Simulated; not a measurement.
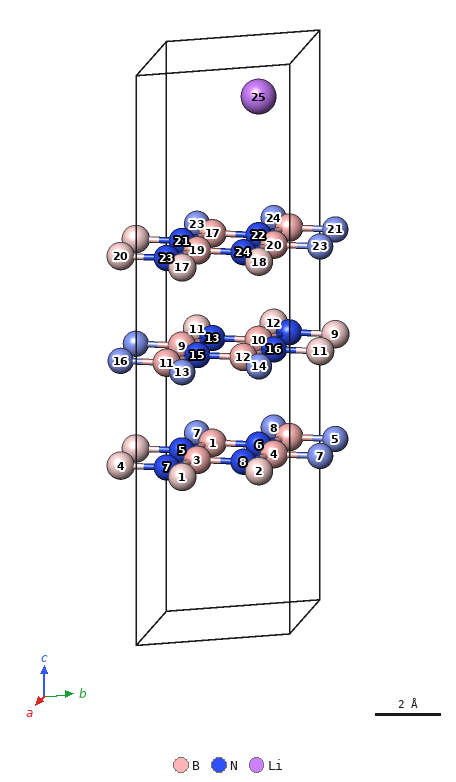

*The input geometry (ball-and-stick view of the cell of the calculation, with the vacuum cut short, seen slightly off an axis; neighbours outside the cell are drawn fainter; atoms are numbered from 1 in the order of the input). An atom can appear more than once, as a periodic image.*

**Run report: LiB12N12, single-point calculation (part 1 of 2)**

System: LiB12N12 (slab, 25 atoms in the cell).
Method: DFT PBE+D3(BJ), scalar-relativistic, plane waves, PAW, spin-polarised.

The structure derives from an entry of the Crystallography Open Database. It belongs to a series of runs on one base structure; here: Li lifted by +1.20 A from its best place. Figures and captions count atoms from 1; the log counts them from 0 in places.

Input file:
```yaml
crystal:
  lattice:
    - [5.0128761841, 0.0, 0.0]
    - [-2.5064380921, 4.3412781215, 0.0]
    - [0.0, 0.0, 25.6168481391]
  atoms:
    - { symbol: B, position: [0.1666666667, 0.3333333333, 0.3318128738] }
    - { symbol: B, position: [0.1666666667, 0.8333333333, 0.3318128738] }
    - { symbol: B, position: [0.6666666667, 0.3333333333, 0.3318128738] }
    - { symbol: B, position: [0.6666666667, 0.8333333333, 0.3318128738] }
    - { symbol: "N", position: [0.3333333333, 0.1666666667, 0.3318128738] }
    - { symbol: "N", position: [0.3333333333, 0.6666666667, 0.3318128738] }
    - { symbol: "N", position: [0.8333333333, 0.1666666667, 0.3318128738] }
    - { symbol: "N", position: [0.8333333333, 0.6666666667, 0.3318128738] }
    - { symbol: B, position: [0.3333333333, 0.1666666667, 0.4609631913] }
    - { symbol: B, position: [0.3333333333, 0.6666666667, 0.4609631913] }
    - { symbol: B, position: [0.8333333333, 0.1666666667, 0.4609631913] }
    - { symbol: B, position: [0.8333333333, 0.6666666667, 0.4609631913] }
    - { symbol: "N", position: [0.1666666667, 0.3333333333, 0.4609631913] }
    - { symbol: "N", position: [0.1666666667, 0.8333333333, 0.4609631913] }
    - { symbol: "N", position: [0.6666666667, 0.3333333333, 0.4609631913] }
    - { symbol: "N", position: [0.6666666667, 0.8333333333, 0.4609631913] }
    - { symbol: B, position: [0.1666666667, 0.3333333333, 0.5901135088] }
    - { symbol: B, position: [0.1666666667, 0.8333333333, 0.5901135088] }
    - { symbol: B, position: [0.6666666667, 0.3333333333, 0.5901135088] }
    - { symbol: B, position: [0.6666666667, 0.8333333333, 0.5901135088] }
    - { symbol: "N", position: [0.3333333333, 0.1666666667, 0.5901135088] }
    - { symbol: "N", position: [0.3333333333, 0.6666666667, 0.5901135088] }
    - { symbol: "N", position: [0.8333333333, 0.1666666667, 0.5901135088] }
    - { symbol: "N", position: [0.8333333333, 0.6666666667, 0.5901135088] }
    - { symbol: Li, position: [0.3333333333, 0.6666666667, 0.7609888279], spin: 1.0 }
basis:
  ecutwfc: 420
kpoints:
  mp_grid: { grid: [6, 6, 1] }
hamiltonian:
  xc: pbe
  dispersion: d3bj
scf:
  occupations: { method: gaussian, width: 0.05 }
output:
  forces: true
  stress: true
  eigenvalues: true
  populations: true
  write_density: true
  write_potential: true
  elf: true
  volumetric_format: npy
magnetization:
  spin_polarized: true
efield:
  axis: 3
  dipole_correction: true
  ramp_width: 0.04
```

Run on 4 threads of Arm Neoverse V1, 24 GiB of memory available, shared host.

Run as:
```bash
dft run input.yaml --threads 4 --pin off --max-ram 10240MiB --backend cpu --events-out ev --progress --plain --runs-dir out
```

Output:
```
Engine: dft, aarch64-unknown-linux-gnu
Pseudopotentials: kind: paw
Pseudopotential: B, paw, valence charge 3, recommended cutoff 420 eV (normal), B.paw
Pseudopotential: N, paw, valence charge 5, recommended cutoff 420 eV (normal), N.paw
Pseudopotential: Li, paw, valence charge 3, recommended cutoff 420 eV (normal), Li.paw
Functional definition: PBE
  parameter kappa = 0.804
  parameter beta = 0.06672455060314922
  exchange = pbe_x(kappa = kappa, mu = beta*pi^2/3)
  correlation = pbe_c(beta = beta)
Crystal: 25 atoms, lattice volume = 557.481 Å³
Basis set: ecut = 420 eV, 10999 PW (Γ), exchange–correlation on 72×72×360 points (8 copies of the dense FFT grid, shifted against one another)
Bands: 75, of which v1, the nominal top of the filled ones, is band 50 counted from 1 (49 counted from 0)
Symmetry: 6 space group operations
k-points: 7 of 36 (time reversal used)
Non-local potential: B, projectors of the file, l = 0: 2, l = 1: 2, l = 2: 1
Non-local potential: N, projectors of the file, l = 0: 2, l = 1: 2, l = 2: 1
Non-local potential: Li, projectors of the file, l = 0: 3, l = 1: 2, l = 2: 1
PAW form: soft (Blöchl's): semilocal exchange-correlation on the pseudo side does not see the compensation charge
PAW one-centre angular grid: B, 110 points (default); XC on 64 Gauss nodes
PAW one-centre angular grid: N, 110 points (default); XC on 64 Gauss nodes
PAW one-centre angular grid: Li, 110 points (default); XC on 64 Gauss nodes
Starting moments: Σ|m| = 1 μB on 1 of 25 sites
Initial wavefunctions: pseudopotential atomic-orbital guess
Functional: x = pbe(κ = 0.804, μ = 0.2195149727645171), c = pbe(β = 0.06672455060314922)
SCF iter   1: F=—  HF=-6737.154810 eV  |F-HF|=—  |Δ(HF+E_count)|=         —  Δρ=5.50e-2 (↑5.50e-2 ↓5.45e-2)  dr2=7.91e1  dr2_m=1.78e0  M=0.002 μB ∫|m|=0.024 μB  β_m=0.30  ethr=3.10e-3  p=0.000 e·Å  D=1.50e-7 V/Å  ΔV_dip=-0.00 eV  dr2_dipole=9.36e0  V_vac-E_F(+/−)=5.02/5.02 eV  ⟨swp⟩=9.7  Hψ=6287  notcnv=0  defer=77
efield: sawtooth ramp at fractional position 0.0264 (placed from the atoms, in the widest stretch of the axis that holds none; the zero of the levels goes with the place), width 0.0400; the density the first Hamiltonian is built on has a dipole p = 0.000 e·Å; the dipole correction subtracts the counter field D = 1.50e-7 V/Å, which shifts the + side's vacuum level by -0.00 eV against the − side's; the planar-averaged density in the ramp window peaks in size at 4.3e-7 e/Å³
preconditioner: auto → LDOS  [metal: Δε(μ)=0.028 eV  Ē_g=13.935 eV  σ=0.050 eV  W_gap=0.30  n_scr=82 (ndim 8)  ℏωp=13.4 eV  f_vac=0.501  D(μ)=10.84/eV (n_scr^D=68)]
spin=Collinear: LDOS preconditioning applied to the charge; magnetization (m = ρ↑ − ρ↓) channel mixes plain (no charge-response kernel on spin).
SCF iter   2: F=—  HF=-6720.957405 eV  |F-HF|=—  |Δ(HF+E_count)|=    1.62e1  Δρ=2.86e-2 (↑2.86e-2 ↓2.86e-2)  dr2=2.18e1  dr2_m=8.61e-1  M=0.404 μB ∫|m|=0.406 μB  β_m=0.30  ethr=3.10e-3  p=0.966 e·Å  D=3.13e-1 V/Å  ΔV_dip=-8.03 eV  dr2_dipole=9.12e0  V_vac-E_F(+/−)=1.17/9.20 eV  ⟨swp⟩=11.5  Hψ=5171  notcnv=0  defer=249  κ⁻¹=1.0e0(r=1)
SCF iter   3: F=—  HF=-6718.087968 eV  |F-HF|=—  |Δ(HF+E_count)|=    2.87e0  Δρ=2.12e-2 (↑2.12e-2 ↓2.12e-2)  dr2=8.76e0  dr2_m=4.45e-1  M=0.056 μB ∫|m|=0.063 μB  β_m=0.30  ethr=3.10e-3  p=0.613 e·Å  D=1.99e-1 V/Å  ΔV_dip=-5.10 eV  dr2_dipole=3.79e-1  V_vac-E_F(+/−)=2.31/7.41 eV  ⟨swp⟩=5.8  Hψ=2203  notcnv=0  defer=249  κ⁻¹=4.3e-2(r=2)
SCF iter   4: F=—  HF=-6715.846622 eV  |F-HF|=—  |Δ(HF+E_count)|=    2.24e0  Δρ=1.10e-2 (↑1.05e-2 ↓1.10e-2)  dr2=1.61e1  dr2_m=2.20e-1  M=0.060 μB ∫|m|=0.078 μB  β_m=0.30  ethr=3.10e-3  p=0.606 e·Å  D=1.97e-1 V/Å  ΔV_dip=-5.04 eV  dr2_dipole=1.61e1  V_vac-E_F(+/−)=2.12/7.16 eV  ⟨swp⟩=3.6  Hψ=2091  notcnv=0  defer=272  κ⁻¹=2.9e-2(r=3)
SCF iter   5: F=—  HF=-6715.405653 eV  |F-HF|=—  |Δ(HF+E_count)|=   4.41e-1  Δρ=7.16e-3 (↑7.14e-3 ↓7.16e-3)  dr2=4.70e-1  dr2_m=1.11e-1  M=0.056 μB ∫|m|=0.058 μB  β_m=0.30  ethr=3.10e-3  p=0.314 e·Å  D=1.02e-1 V/Å  ΔV_dip=-2.61 eV  dr2_dipole=1.10e-1  V_vac-E_F(+/−)=3.14/5.75 eV  ⟨swp⟩=5.1  Hψ=1650  notcnv=0  defer=250  κ⁻¹=7.6e-4(r=4)
SCF iter   6: F=—  HF=-6715.443818 eV  |F-HF|=—  |Δ(HF+E_count)|=   3.82e-2  Δρ=4.06e-3 (↑4.06e-3 ↓4.06e-3)  dr2=1.18e-1  dr2_m=5.52e-2  M=0.055 μB ∫|m|=0.057 μB  β_m=0.30  ethr=4.74e-4  p=0.165 e·Å  D=5.35e-2 V/Å  ΔV_dip=-1.37 eV  dr2_dipole=3.10e-2  V_vac-E_F(+/−)=3.35/4.72 eV  ⟨swp⟩=4.7  Hψ=1867  notcnv=0  defer=259  κ⁻¹=2.5e-4(r=5)
SCF iter   7: F=—  HF=-6715.482874 eV  |F-HF|=—  |Δ(HF+E_count)|=   3.91e-2  Δρ=2.82e-3 (↑2.82e-3 ↓2.82e-3)  dr2=6.95e-2  dr2_m=2.76e-2  M=0.055 μB ∫|m|=0.056 μB  β_m=0.30  ethr=1.19e-4  p=0.134 e·Å  D=4.36e-2 V/Å  ΔV_dip=-1.12 eV  dr2_dipole=2.22e-2  V_vac-E_F(+/−)=3.35/4.47 eV  ⟨swp⟩=3.2  Hψ=937  notcnv=0  defer=259  κ⁻¹=4.7e-5(r=6)
SCF iter   8: F=—  HF=-6715.516095 eV  |F-HF|=—  |Δ(HF+E_count)|=   3.32e-2  Δρ=1.69e-3 (↑1.68e-3 ↓1.69e-3)  dr2=2.04e-2  dr2_m=1.38e-2  M=0.054 μB ∫|m|=0.055 μB  β_m=0.52  ethr=7.02e-5  p=0.089 e·Å  D=2.88e-2 V/Å  ΔV_dip=-0.74 eV  dr2_dipole=1.17e-2  V_vac-E_F(+/−)=3.30/4.04 eV  ⟨swp⟩=3.6  Hψ=1422  notcnv=0  defer=273
Mixer restart at iter 8: flushing history
spin-set hold released at iteration 8 (site moments contracting): the magnetisation degrees of freedom join the quasi-Newton model from the next iteration; the mixer history was flushed
SCF iter   9: F=—  HF=-6715.512665 eV  |F-HF|=—  |Δ(HF+E_count)|=   3.43e-3  Δρ=8.69e-4 (↑8.59e-4 ↓8.69e-4)  dr2=7.75e-3  dr2_m=3.29e-3  M=0.052 μB ∫|m|=0.053 μB  β_m=0.45  ethr=2.06e-5  p=0.022 e·Å  D=6.99e-3 V/Å  ΔV_dip=-0.18 eV  dr2_dipole=7.50e-4  V_vac-E_F(+/−)=3.30/3.48 eV  ⟨swp⟩=4.2  Hψ=1524  notcnv=0  defer=272
density mixer auto → msr1: gapped (density of states about μ 0.12 of a free-electron gas's, 82 screened modes)
SCF iter  10: F=—  HF=-6715.514730 eV  |F-HF|=—  |Δ(HF+E_count)|=   2.06e-3  Δρ=1.87e-4 (↑1.85e-4 ↓1.87e-4)  dr2=2.83e-3  dr2_m=5.00e-5  M=0.048 μB ∫|m|=0.048 μB  β_m=0.48  ethr=7.83e-6  p=0.007 e·Å  D=2.28e-3 V/Å  ΔV_dip=-0.06 eV  dr2_dipole=3.27e-4  V_vac-E_F(+/−)=3.29/3.35 eV  ⟨swp⟩=3.7  Hψ=1890  notcnv=0  defer=261
SCF iter  11: F=—  HF=-6715.515123 eV  |F-HF|=—  |Δ(HF+E_count)|=   3.93e-4  Δρ=1.68e-4 (↑1.68e-4 ↓1.65e-4)  dr2=7.70e-4  dr2_m=1.13e-4  M=0.045 μB ∫|m|=0.045 μB  β_m=0.71  ethr=2.85e-6  p=-0.017 e·Å  D=-5.48e-3 V/Å  ΔV_dip=0.14 eV  dr2_dipole=1.29e-4  V_vac-E_F(+/−)=3.27/3.13 eV  ⟨swp⟩=3.4  Hψ=1734  notcnv=0  defer=259
SCF iter  12: F=—  HF=-6715.515437 eV  |F-HF|=—  |Δ(HF+E_count)|=   3.14e-4  Δρ=6.26e-5 (↑6.22e-5 ↓6.26e-5)  dr2=3.63e-4  dr2_m=1.97e-7  M=0.043 μB ∫|m|=0.043 μB  β_m=0.62  ethr=7.78e-7  p=-0.010 e·Å  D=-3.21e-3 V/Å  ΔV_dip=0.08 eV  dr2_dipole=1.95e-5  V_vac-E_F(+/−)=3.24/3.16 eV  ⟨swp⟩=2.1  Hψ=1708  notcnv=0  defer=258
SCF iter  13: F=—  HF=-6715.515374 eV  |F-HF|=—  |Δ(HF+E_count)|=   6.27e-5  Δρ=2.81e-5 (↑2.67e-5 ↓2.81e-5)  dr2=7.02e-5  dr2_m=2.01e-6  M=0.042 μB ∫|m|=0.042 μB  β_m=0.70  ethr=3.67e-7  p=-0.008 e·Å  D=-2.71e-3 V/Å  ΔV_dip=0.07 eV  dr2_dipole=7.61e-6  V_vac-E_F(+/−)=3.23/3.16 eV  ⟨swp⟩=2.0  Hψ=1268  notcnv=0  defer=258
SCF iter  14: F=—  HF=-6715.515247 eV  |F-HF|=—  |Δ(HF+E_count)|=   1.27e-4  Δρ=1.45e-5 (↑1.40e-5 ↓1.45e-5)  dr2=8.21e-6  dr2_m=1.31e-7  M=0.041 μB ∫|m|=0.041 μB  β_m=0.66  ethr=7.09e-8  p=-0.006 e·Å  D=-2.01e-3 V/Å  ΔV_dip=0.05 eV  dr2_dipole=4.76e-7  V_vac-E_F(+/−)=3.21/3.16 eV  ⟨swp⟩=1.8  Hψ=1088  notcnv=0  defer=258
SCF iter  15: F=—  HF=-6715.515249 eV  |F-HF|=—  |Δ(HF+E_count)|=   1.40e-6  Δρ=7.15e-6 (↑7.11e-6 ↓7.15e-6)  dr2=2.06e-6  dr2_m=8.27e-9  M=0.041 μB ∫|m|=0.041 μB  β_m=0.61  ethr=8.29e-9  p=-0.006 e·Å  D=-1.85e-3 V/Å  ΔV_dip=0.05 eV  dr2_dipole=3.66e-8  V_vac-E_F(+/−)=3.21/3.16 eV  ⟨swp⟩=2.2  Hψ=1408  notcnv=0  defer=258
SCF iter  16: F=—  HF=-6715.515250 eV  |F-HF|=—  |Δ(HF+E_count)|=   8.86e-7  Δρ=2.39e-6 (↑2.39e-6 ↓2.27e-6)  dr2=3.15e-7  dr2_m=6.57e-9  M=0.040 μB ∫|m|=0.041 μB  β_m=0.81  ethr=2.08e-9  p=-0.005 e·Å  D=-1.78e-3 V/Å  ΔV_dip=0.05 eV  dr2_dipole=1.37e-10  V_vac-E_F(+/−)=3.21/3.16 eV  ⟨swp⟩=2.6  Hψ=1238  notcnv=0  defer=258
SCF iter  17: F=—  HF=-6715.515250 eV  |F-HF|=—  |Δ(HF+E_count)|=   7.79e-7  Δρ=1.93e-6 (↑1.88e-6 ↓1.93e-6)  dr2=1.90e-7  dr2_m=9.61e-10  M=0.040 μB ∫|m|=0.040 μB  β_m=0.65  ethr=1.01e-10  p=-0.005 e·Å  D=-1.75e-3 V/Å  ΔV_dip=0.04 eV  dr2_dipole=6.40e-10  V_vac-E_F(+/−)=3.21/3.16 eV  ⟨swp⟩=33.7  Hψ=12573  notcnv=0
iter 18 did not close the SCF: its close was put off for a magnetic moment that had not settled (scf_convergence_deferred on its scf_iter line)
SCF iter  18: F=-6715.515250 eV  HF=-6715.515250 eV  |F-HF|=8.45e-9  |Δ(HF+E_count)|=  6.38e-10  Δρ=6.34e-7 (↑4.86e-7 ↓6.34e-7)  dr2=2.09e-8  dr2_m=4.91e-10  M=0.040 μB ∫|m|=0.040 μB  β_m=0.70  ethr=1.01e-10  p=-0.005 e·Å  D=-1.74e-3 V/Å  ΔV_dip=0.04 eV  dr2_dipole=1.93e-10  V_vac-E_F(+/−)=3.21/3.16 eV  ⟨swp⟩=7.6  Hψ=6405  notcnv=0
iter 19 did not close the SCF: its close was put off for a magnetic moment that had not settled (scf_convergence_deferred on its scf_iter line)
SCF iter  19: F=-6715.515250 eV  HF=-6715.515250 eV  |F-HF|=2.03e-9  |Δ(HF+E_count)|=   1.92e-8  Δρ=3.65e-7 (↑2.64e-7 ↓3.65e-7)  dr2=4.91e-9  dr2_m=2.28e-10  M=0.040 μB ∫|m|=0.040 μB  β_m=0.69  ethr=2.11e-11  p=-0.005 e·Å  D=-1.73e-3 V/Å  ΔV_dip=0.04 eV  dr2_dipole=1.36e-9  V_vac-E_F(+/−)=3.20/3.16 eV  ⟨swp⟩=6.9  Hψ=5796  notcnv=0
iter 20 did not close the SCF: its close was put off for a magnetic moment that had not settled (scf_convergence_deferred on its scf_iter line)
SCF iter  20: F=-6715.515250 eV  HF=-6715.515250 eV  |F-HF|=6.08e-10  |Δ(HF+E_count)|=   6.57e-9  Δρ=2.53e-7 (↑2.17e-7 ↓2.53e-7)  dr2=3.19e-9  dr2_m=1.37e-10  M=0.040 μB ∫|m|=0.040 μB  β_m=0.58  ethr=4.96e-12  p=-0.005 e·Å  D=-1.74e-3 V/Å  ΔV_dip=0.04 eV  dr2_dipole=3.95e-10  V_vac-E_F(+/−)=3.20/3.16 eV  ⟨swp⟩=6.4  Hψ=5760  notcnv=0
SCF iter  21: F=-6715.515250 eV  HF=-6715.515250 eV  |F-HF|=8.29e-10  |Δ(HF+E_count)|=   2.34e-9  Δρ=1.26e-7 (↑1.15e-7 ↓1.26e-7)  dr2=8.01e-11  dr2_m=6.20e-11  M=0.040 μB ∫|m|=0.040 μB  ethr=3.23e-12  p=-0.005 e·Å  D=-1.73e-3 V/Å  ΔV_dip=0.04 eV  dr2_dipole=2.02e-12  V_vac-E_F(+/−)=3.20/3.16 eV  ⟨swp⟩=6.1  Hψ=5519  notcnv=0
SCF 1 converged in 21 iterations: F = -6715.515250 eV  dr2 = 8.01e-11
  greatest PAW one-centre occupation: 1.000 electrons in one spin orbital (limit 2), on the Li atom at site 24 (counted from 0), in its partial waves of l = 0
```

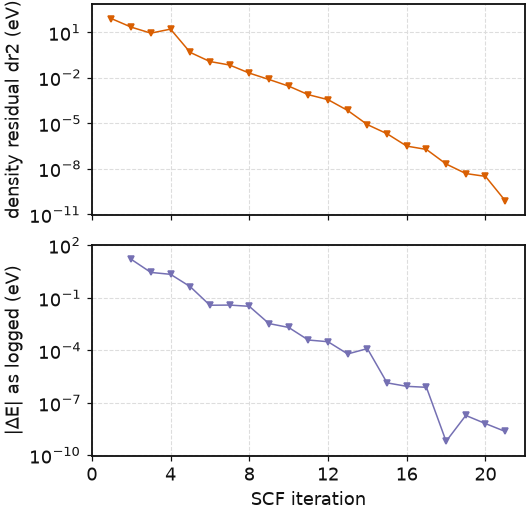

*Convergence of the self-consistent field: density residual dr2 and size of the energy change against the SCF iteration.*

The residual falls almost steadily, with no more than small rises.

```
WARN: The output density's exchange-correlation potential varies sharply where the density is thin. Do not read a vacuum level from v_tot or v_xc, or from such a field of the output density. On a cell that repeats whose density bears no net charge and no dipole along the vacuum's axis use v_es (v_loc + v_h of the components); under efield.dipole_correction with no amplitude use v_es + v_field, which holds any external_charges[].barrier, or the levels of the report's work_function block, which leave it out; under a non-zero efield.amplitude the vacuum is tilted and has no level; on a cell that repeats and bears such a dipole with no correction it is tilted too, and efield.dipole_correction with no amplitude gives each side of its ramp a level where efield: is served; in a cell that repeats whose density bears a net charge (total_charge, or a fill off its count) it is curved and has none; of a slab under crystal.periodic whose density bears no net charge use v_es, which has a level on each side, short of where the two are joined; of another it falls or rises all the way out and has none; of a slab beside external_charges read slab_vacuum_level instead, which it has where they leave it neutral. The grid or the basis barely resolves most such structure, and the values can differ between equally converged runs; as a rule a tighter scf.convergence.dr2_threshold does not remove it. Where the density itself ripples (under the LDA too) a higher basis.ecutwfc lessens it. The files hold the spikes' plane waves up to the density's cutoff. Files: v_tot_of_output_density and the like, and their columns of v_z.tsv (output.write_potential); v_xc_of_output_density and the like, and their columns of v_comp_z.tsv (output.write_potential_components). Measured: with its Gaussian average of σ = 0.25 Å subtracted twice, the exchange-correlation potential is over 0.1 eV at 254 of the grid points where the equally averaged density (valence and model cores) is under 1e-3 e/Å³, and 0.326 eV at the most among them, at an averaged density of 7.4e-8 e/Å³. The input density's (outcome.potential() and, of a run that writes arrays, v_tot and v_xc) is over 0.1 eV, so measured, at 97 points of its own thin density, 0.337 eV at the most. See output.write_potential in the manual, Limitations
SCF converged after 21 iterations
Magnetization: 0.0399 μB (49.5199 up, 49.4801 down)
Absolute magnetization: 0.0399 μB (∫|ρ↑−ρ↓|, with the PAW one-centre terms)
Spin contamination: 0.0000 ħ² per cell (⟨S²⟩ above its minimum at these occupations)
```

The PBE+D3(BJ) single point behind this (25 atoms in its input) took 46 s of wall time on 4 threads of Arm Neoverse V1. The machine was shared with other jobs. The program was a development build.
